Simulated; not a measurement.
**ZrH (quartet): PBE, BLYP, r2SCAN, B97M-V, PBE0, B3LYP over vertical spin and charge gaps, def2-QZVPP**

How well do these functionals follow the top wave-function level for ZrH (quartet) over vertical spin and charge gaps?

Computed with an electronic-structure code, Gaussian basis. Level: def2-QZVPP, all electrons in the functionals.

To be run: PBE, BLYP, r2SCAN, B97M-V, PBE0, B3LYP, at charge 0, quartet; charge 0, doublet; charge 0, sextet; charge 1, triplet; charge 1, quintet.

### 1 The geometry

The geometry is a PBE0/def2-TZVP stationary point (not a proven minimum). No spin-orbit coupling is included. Elements past krypton take def2 core potentials.

2 atoms, charge 0, spin multiplicity 4.

Atoms are counted from 1 here; the program's logs count them from 0.

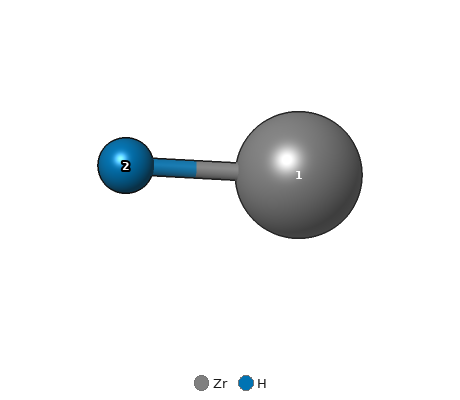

The geometry (zirconium grey, hydrogen blue); atoms are numbered from 1 in the order of the file.

No dispersion term is added; B97M-V holds VV10 nonlocal correlation. B3LYP takes the VWN-RPA correlation.

The geometry shown and the zero of energy belong to the point charge 0, quartet. The yardstick, UCCSD(T), and other wave-function levels (R restricted, U unrestricted, valence and pair active spaces) come from earlier runs.

### 2 PBE, charge 0, quartet

in.yaml

```yaml
crystal:
  periodic: [false, false, false]
  atoms:
    - {symbol: Zr, position_ang: [0.000000, 0.000000, 0.000000]}
    - {symbol: H, position_ang: [0.000000, 0.000000, 1.858985]}
basis:
  gaussian: {orbitals: "def2-QZVPP.json"}
magnetization: {spin_polarized: true, initial_magnetization: 3}
hamiltonian: {xc: {name: PBE}}
output: {orbitals: {seedname: orbitals}}
```

Started as:

```sh
> dft run in.yaml --threads 2 --pin off --events-out ev --progress --plain --max-ram 23808MiB --backend cuda --devices 0, --max-vram 18GiB
```

What it wrote, shortened:

```text
Functional definition: PBE
  name "PBE"
  cite "Perdew, Burke & Ernzerhof, Phys. Rev. Lett. 77, 3865 (1996) doi:10.1103/PhysRevLett.77.3865"
  parent pbe
[...]
436 factors; their error is unknown
[...]
mean field -1292.79863046 eV, -47.5094733790 hartree, gradient 9.0e-6 eV, S^2 3.754759; 13 other end points of the search recorded, 0 dependent functions left out
reference -1292.79867102 eV, -47.5094748694 hartree; 8, 5 occupied and 103, 106 virtual orbitals, 436 factors
Total energy: -1292.79867102 eV, -47.5094748694 hartree
```

Run time: 6.5 s. Hardware: 1 × H100 (card shared with other runs) with 2 threads of AMD EPYC 7R13, shared host; peak host memory 0.81 GiB.

From the report: ⟨S²⟩ of the determinant 3.755 (pure quartet: 3.75).

### 3 PBE, charge 0, doublet

in.yaml: that of step 2 with these lines changed.

```diff
@@ -7,3 +7,3 @@
   gaussian: {orbitals: "def2-QZVPP.json"}
-magnetization: {spin_polarized: true, initial_magnetization: 3}
+magnetization: {spin_polarized: true, initial_magnetization: 1}
 hamiltonian: {xc: {name: PBE}}
```

Launched as before.

What it wrote, shortened:

```text
Functional definition: PBE
  name "PBE"
  cite "Perdew, Burke & Ernzerhof, Phys. Rev. Lett. 77, 3865 (1996) doi:10.1103/PhysRevLett.77.3865"
  parent pbe
[...]
436 factors; their error is unknown
[...]
mean field -1292.66140148 eV, -47.5044303068 hartree, gradient 9.6e-6 eV, S^2 1.525507; 16 other end points of the search recorded, 0 dependent functions left out
reference -1292.66143697 eV, -47.5044316111 hartree; 7, 6 occupied and 104, 105 virtual orbitals, 436 factors
Total energy: -1292.66143697 eV, -47.5044316111 hartree
```

Run time: 22 s. Hardware: 1 × H100 (card shared with other runs) with 2 threads of AMD EPYC 7R13, shared host; peak host memory 0.81 GiB.

From the report: ⟨S²⟩ of the determinant 1.526 (pure doublet: 0.75). The determinant is far from a pure spin state, so its energy mixes those of several spin states (harmless only where they are near-degenerate, as at dissociation).

From charge 0, quartet: +13.2 kJ/mol.

### 4 PBE, charge 0, sextet

in.yaml: that of step 3 with these lines changed.

```diff
@@ -7,3 +7,3 @@
   gaussian: {orbitals: "def2-QZVPP.json"}
-magnetization: {spin_polarized: true, initial_magnetization: 1}
+magnetization: {spin_polarized: true, initial_magnetization: 5}
 hamiltonian: {xc: {name: PBE}}
```

Same command.

What it wrote, shortened:

```text
Functional definition: PBE
  name "PBE"
  cite "Perdew, Burke & Ernzerhof, Phys. Rev. Lett. 77, 3865 (1996) doi:10.1103/PhysRevLett.77.3865"
  parent pbe
[...]
436 factors; their error is unknown
[...]
mean field -1289.53865108 eV, -47.3896713467 hartree, gradient 2.5e-5 eV, S^2 8.750783; 12 other end points of the search recorded, 0 dependent functions left out
reference -1289.53869331 eV, -47.3896728986 hartree; 9, 4 occupied and 102, 107 virtual orbitals, 436 factors
Total energy: -1289.53869331 eV, -47.3896728986 hartree
```

It took 14 s on 1 × H100 (card shared with other runs) with 2 threads of AMD EPYC 7R13, shared host; peak host memory 0.8 GiB.

From the report: ⟨S²⟩ of the determinant 8.751 (pure sextet: 8.75).

From charge 0, quartet: +314.5 kJ/mol.

### 5 PBE, charge 1, triplet

in.yaml: that of step 4 with these lines changed.

```diff
@@ -7,3 +7,4 @@
   gaussian: {orbitals: "def2-QZVPP.json"}
-magnetization: {spin_polarized: true, initial_magnetization: 5}
+total_charge: 1
+magnetization: {spin_polarized: true, initial_magnetization: 2}
 hamiltonian: {xc: {name: PBE}}
```

The command is unchanged.

What it wrote, shortened:

```text
Functional definition: PBE
  name "PBE"
  cite "Perdew, Burke & Ernzerhof, Phys. Rev. Lett. 77, 3865 (1996) doi:10.1103/PhysRevLett.77.3865"
  parent pbe
[...]
436 factors; their error is unknown
[...]
mean field -1286.04288880 eV, -47.2612044523 hartree, gradient 7.8e-6 eV, S^2 2.003864; 21 other end points of the search recorded, 0 dependent functions left out
reference -1286.04293327 eV, -47.2612060864 hartree; 7, 5 occupied and 104, 106 virtual orbitals, 436 factors
Total energy: -1286.04293327 eV, -47.2612060864 hartree
```

Wall time 21 s (1 × H100 (card shared with other runs) with 2 threads of AMD EPYC 7R13, shared host); peak host memory 0.8 GiB.

From the report: ⟨S²⟩ of the determinant 2.004 (pure triplet: 2.00).

From charge 0, quartet: +651.8 kJ/mol.

### 6 PBE, charge 1, quintet

in.yaml: that of step 5 with these lines changed.

```diff
@@ -8,3 +8,3 @@
 total_charge: 1
-magnetization: {spin_polarized: true, initial_magnetization: 2}
+magnetization: {spin_polarized: true, initial_magnetization: 4}
 hamiltonian: {xc: {name: PBE}}
```

The command is unchanged.

What it wrote, shortened:

```text
Functional definition: PBE
  name "PBE"
  cite "Perdew, Burke & Ernzerhof, Phys. Rev. Lett. 77, 3865 (1996) doi:10.1103/PhysRevLett.77.3865"
  parent pbe
[...]
436 factors; their error is unknown
[...]
mean field -1283.39088095 eV, -47.1637449612 hartree, gradient 5.6e-6 eV, S^2 6.000785; 23 other end points of the search recorded, 0 dependent functions left out
reference -1283.39093044 eV, -47.1637467800 hartree; 8, 4 occupied and 103, 107 virtual orbitals, 436 factors
Total energy: -1283.39093044 eV, -47.1637467800 hartree
```

It took 23 s on 1 × H100 (card shared with other runs) with 2 threads of AMD EPYC 7R13, shared host; peak host memory 0.79 GiB.

From the report: ⟨S²⟩ of the determinant 6.001 (pure quintet: 6.00).

From charge 0, quartet: +907.7 kJ/mol.

### 7 BLYP, charge 0, quartet

in.yaml

```yaml
crystal:
  periodic: [false, false, false]
  atoms:
    - {symbol: Zr, position_ang: [0.000000, 0.000000, 0.000000]}
    - {symbol: H, position_ang: [0.000000, 0.000000, 1.858985]}
basis:
  gaussian: {orbitals: "def2-QZVPP.json"}
magnetization: {spin_polarized: true, initial_magnetization: 3}
hamiltonian: {xc: {name: BLYP}}
```

The command is unchanged.

What it wrote, shortened:

```text
Functional definition: BLYP
  name "BLYP"
  cite "Becke, Phys. Rev. A 38, 3098 (1988) doi:10.1103/PhysRevA.38.3098"
  cite "Lee, Yang & Parr, Phys. Rev. B 37, 785 (1988) doi:10.1103/PhysRevB.37.785"
[...]
436 factors; their error is unknown
[...]
mean field -1291.79595485 eV, -47.4726257300 hartree, gradient 3.6e-6 eV, S^2 3.752627; 16 other end points of the search recorded, 0 dependent functions left out
reference -1291.79619402 eV, -47.4726345194 hartree; 8, 5 occupied and 103, 106 virtual orbitals, 436 factors
Total energy: -1291.79619402 eV, -47.4726345194 hartree
```

Wall time 9.5 s (1 × H100 (card shared with other runs) with 2 threads of AMD EPYC 7R13, shared host); peak host memory 0.8 GiB.

From the report: ⟨S²⟩ of the determinant 3.753 (pure quartet: 3.75).

### 8 BLYP, charge 0, doublet

in.yaml: that of step 7 with these lines changed.

```diff
@@ -7,3 +7,3 @@
   gaussian: {orbitals: "def2-QZVPP.json"}
-magnetization: {spin_polarized: true, initial_magnetization: 3}
+magnetization: {spin_polarized: true, initial_magnetization: 1}
 hamiltonian: {xc: {name: BLYP}}
```

Launched as before.

What it wrote, shortened:

```text
Functional definition: BLYP
  name "BLYP"
  cite "Becke, Phys. Rev. A 38, 3098 (1988) doi:10.1103/PhysRevA.38.3098"
  cite "Lee, Yang & Parr, Phys. Rev. B 37, 785 (1988) doi:10.1103/PhysRevB.37.785"
[...]
436 factors; their error is unknown
[...]
mean field -1291.79249272 eV, -47.4724984991 hartree, gradient 5.0e-6 eV, S^2 1.442478; 12 other end points of the search recorded, 0 dependent functions left out
reference -1291.79272635 eV, -47.4725070849 hartree; 7, 6 occupied and 104, 105 virtual orbitals, 436 factors
Total energy: -1291.79272635 eV, -47.4725070849 hartree
```

Wall time 9 s (1 × H100 (card shared with other runs) with 2 threads of AMD EPYC 7R13, shared host); peak host memory 0.8 GiB.

From the report: ⟨S²⟩ of the determinant 1.442 (pure doublet: 0.75). The determinant is far from a pure spin state, so its energy mixes those of several spin states (harmless only where they are near-degenerate, as at dissociation).

From charge 0, quartet: +0.3 kJ/mol.

### 9 BLYP, charge 0, sextet

in.yaml: that of step 8 with these lines changed.

```diff
@@ -7,3 +7,3 @@
   gaussian: {orbitals: "def2-QZVPP.json"}
-magnetization: {spin_polarized: true, initial_magnetization: 1}
+magnetization: {spin_polarized: true, initial_magnetization: 5}
 hamiltonian: {xc: {name: BLYP}}
```

Same command.

What it wrote, shortened:

```text
Functional definition: BLYP
  name "BLYP"
  cite "Becke, Phys. Rev. A 38, 3098 (1988) doi:10.1103/PhysRevA.38.3098"
  cite "Lee, Yang & Parr, Phys. Rev. B 37, 785 (1988) doi:10.1103/PhysRevB.37.785"
[...]
436 factors; their error is unknown
[...]
mean field -1288.14992759 eV, -47.3386366994 hartree, gradient 1.1e-5 eV, S^2 8.750458; 12 other end points of the search recorded, 0 dependent functions left out
reference -1288.15019863 eV, -47.3386466600 hartree; 9, 4 occupied and 102, 107 virtual orbitals, 436 factors
Total energy: -1288.15019863 eV, -47.3386466600 hartree
```

Wall time 7 s (1 × H100 (card shared with other runs) with 2 threads of AMD EPYC 7R13, shared host); peak host memory 0.8 GiB.

From the report: ⟨S²⟩ of the determinant 8.750 (pure sextet: 8.75).

From charge 0, quartet: +351.8 kJ/mol.

### 10 BLYP, charge 1, triplet

in.yaml: that of step 9 with these lines changed.

```diff
@@ -7,3 +7,4 @@
   gaussian: {orbitals: "def2-QZVPP.json"}
-magnetization: {spin_polarized: true, initial_magnetization: 5}
+total_charge: 1
+magnetization: {spin_polarized: true, initial_magnetization: 2}
 hamiltonian: {xc: {name: BLYP}}
```

Launched as before.

What it wrote, shortened:

```text
Functional definition: BLYP
  name "BLYP"
  cite "Becke, Phys. Rev. A 38, 3098 (1988) doi:10.1103/PhysRevA.38.3098"
  cite "Lee, Yang & Parr, Phys. Rev. B 37, 785 (1988) doi:10.1103/PhysRevB.37.785"
[...]
436 factors; their error is unknown
[...]
mean field -1285.23958105 eV, -47.2316834369 hartree, gradient 3.0e-6 eV, S^2 2.002420; 12 other end points of the search recorded, 0 dependent functions left out
reference -1285.23983583 eV, -47.2316927999 hartree; 7, 5 occupied and 104, 106 virtual orbitals, 436 factors
Total energy: -1285.23983583 eV, -47.2316927999 hartree
```

It took 13 s on 1 × H100 (card shared with other runs) with 2 threads of AMD EPYC 7R13, shared host; peak host memory 0.79 GiB.

From the report: ⟨S²⟩ of the determinant 2.002 (pure triplet: 2.00).

From charge 0, quartet: +632.6 kJ/mol.

### 11 BLYP, charge 1, quintet

in.yaml: that of step 10 with these lines changed.

```diff
@@ -8,3 +8,3 @@
 total_charge: 1
-magnetization: {spin_polarized: true, initial_magnetization: 2}
+magnetization: {spin_polarized: true, initial_magnetization: 4}
 hamiltonian: {xc: {name: BLYP}}
```

Same command.

What it wrote, shortened:

```text
Functional definition: BLYP
  name "BLYP"
  cite "Becke, Phys. Rev. A 38, 3098 (1988) doi:10.1103/PhysRevA.38.3098"
  cite "Lee, Yang & Parr, Phys. Rev. B 37, 785 (1988) doi:10.1103/PhysRevB.37.785"
[...]
436 factors; their error is unknown
[...]
mean field -1282.27545846 eV, -47.1227539408 hartree, gradient 6.2e-6 eV, S^2 6.000551; 19 other end points of the search recorded, 0 dependent functions left out
reference -1282.27573116 eV, -47.1227639625 hartree; 8, 4 occupied and 103, 107 virtual orbitals, 436 factors
Total energy: -1282.27573116 eV, -47.1227639625 hartree
```

Wall time 6 s (1 × H100 (card shared with other runs) with 2 threads of AMD EPYC 7R13, shared host); peak host memory 0.8 GiB.

From the report: ⟨S²⟩ of the determinant 6.001 (pure quintet: 6.00).

From charge 0, quartet: +918.6 kJ/mol.

### 12 r2SCAN, charge 0, quartet

in.yaml

```yaml
crystal:
  periodic: [false, false, false]
  atoms:
    - {symbol: Zr, position_ang: [0.000000, 0.000000, 0.000000]}
    - {symbol: H, position_ang: [0.000000, 0.000000, 1.858985]}
basis:
  gaussian: {orbitals: "def2-QZVPP.json"}
magnetization: {spin_polarized: true, initial_magnetization: 3}
hamiltonian: {xc: {name: r2SCAN}}
```

Same command.

What it wrote, shortened:

```text
Functional definition: r2SCAN
  name "r2SCAN"
  cite "Furness, Kaplan, Ning, Perdew & Sun, J. Phys. Chem. Lett. 11, 8208 (2020) doi:10.1021/acs.jpclett.0c02405"
  cite "Furness, Kaplan, Ning, Perdew & Sun, J. Phys. Chem. Lett. 11, 9248 (2020) doi:10.1021/acs.jpclett.0c03077"
  parent r2scan
[...]
436 factors; their error is unknown
[...]
mean field -1293.30141730 eV, -47.5279504545 hartree, gradient 4.6e-6 eV, S^2 3.758871; 14 other end points of the search recorded, 0 dependent functions left out
reference -1293.30144063 eV, -47.5279513119 hartree; 8, 5 occupied and 103, 106 virtual orbitals, 436 factors
Total energy: -1293.30144063 eV, -47.5279513119 hartree
```

It took 18 s on 1 × H100 (card shared with other runs) with 2 threads of AMD EPYC 7R13, shared host; peak host memory 0.82 GiB.

From the report: ⟨S²⟩ of the determinant 3.759 (pure quartet: 3.75).

### 13 r2SCAN, charge 0, doublet

in.yaml: that of step 12 with these lines changed.

```diff
@@ -7,3 +7,3 @@
   gaussian: {orbitals: "def2-QZVPP.json"}
-magnetization: {spin_polarized: true, initial_magnetization: 3}
+magnetization: {spin_polarized: true, initial_magnetization: 1}
 hamiltonian: {xc: {name: r2SCAN}}
```

Launched as before.

What it wrote, shortened:

```text
Functional definition: r2SCAN
  name "r2SCAN"
  cite "Furness, Kaplan, Ning, Perdew & Sun, J. Phys. Chem. Lett. 11, 8208 (2020) doi:10.1021/acs.jpclett.0c02405"
  cite "Furness, Kaplan, Ning, Perdew & Sun, J. Phys. Chem. Lett. 11, 9248 (2020) doi:10.1021/acs.jpclett.0c03077"
  parent r2scan
[...]
436 factors; their error is unknown
[...]
mean field -1293.07881734 eV, -47.5197700569 hartree, gradient 1.1e-5 eV, S^2 1.610121; 14 other end points of the search recorded, 0 dependent functions left out
reference -1293.07884353 eV, -47.5197710194 hartree; 7, 6 occupied and 104, 105 virtual orbitals, 436 factors
Total energy: -1293.07884353 eV, -47.5197710194 hartree
```

Run time: 10 s. Hardware: 1 × H100 (card shared with other runs) with 2 threads of AMD EPYC 7R13, shared host; peak host memory 0.84 GiB.

From the report: ⟨S²⟩ of the determinant 1.610 (pure doublet: 0.75). The determinant is far from a pure spin state, so its energy mixes those of several spin states (harmless only where they are near-degenerate, as at dissociation).

From charge 0, quartet: +21.5 kJ/mol.

(Part 1 of 3 ends here.)
